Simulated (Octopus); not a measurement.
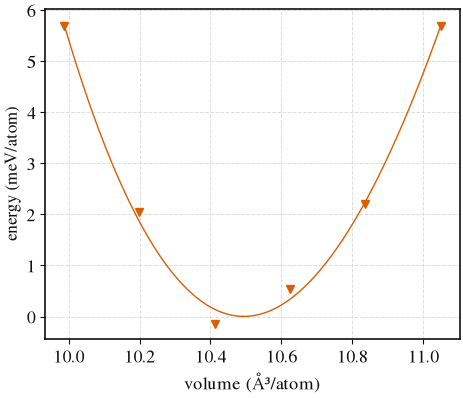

The figure shows the energy against volume for LuH₂, space group Fm-3m (No. 225).

Starting cell:
```cif
data_structure
_symmetry_space_group_name_H-M 'P 1'
_symmetry_Int_Tables_number 1
_cell_length_a 3.5589
_cell_length_b 3.5589
_cell_length_c 3.5589
_cell_angle_alpha 60.000
_cell_angle_beta 60.000
_cell_angle_gamma 60.000
_cell_volume 31.87
loop_
_atom_site_label
_atom_site_type_symbol
_atom_site_fract_x
_atom_site_fract_y
_atom_site_fract_z
_atom_site_occupancy
Lu1 Lu 0.00000 0.00000 0.00000 1
H1 H 0.75000 0.75000 0.75000 1
H2 H 0.25000 0.25000 0.25000 1
```

Method: DFT on a real-space grid with pseudopotentials, no spin polarisation; energies at scaled volumes of the given cell, shape and fractions fixed, counted from the fit's minimum, third-order Birch-Murnaghan fit (Octopus 16.4). Level: PBE.

```tsv
setting	value
k mesh	9×9×9
occupations	Fermi–Dirac
smearing width	0.05 eV
potentials	pseudodojo_pbe
program settings	grid points 30,30,30
```

This calculation gives: equilibrium volume 10.49 Å³/atom and bulk modulus 68.3 GPa.

Now Lu is replaced by Nb on all its sites, which gives NbH₂ in the same structure. The second calculation uses k mesh 10×10×10. Predict the effect.

The equilibrium volume falls from 10.49 to 7.92 Å³/atom (−24 %) and the bulk modulus rises from 68.3 to 176.9 GPa (+159 %).

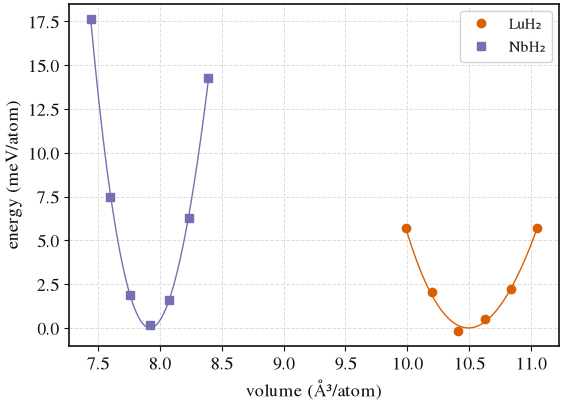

The two results together.

V0 and the bulk modulus come from third-order Birch–Murnaghan fits.

Run times: 15 timed runs behind this (PBE equation of state; inputs of 3 atoms) took 4.1 to 48 min of wall time each (median 7.4 min), on one thread of Arm Neoverse V1 or Arm Neoverse V2. The hosts were shared, so the times are rough.
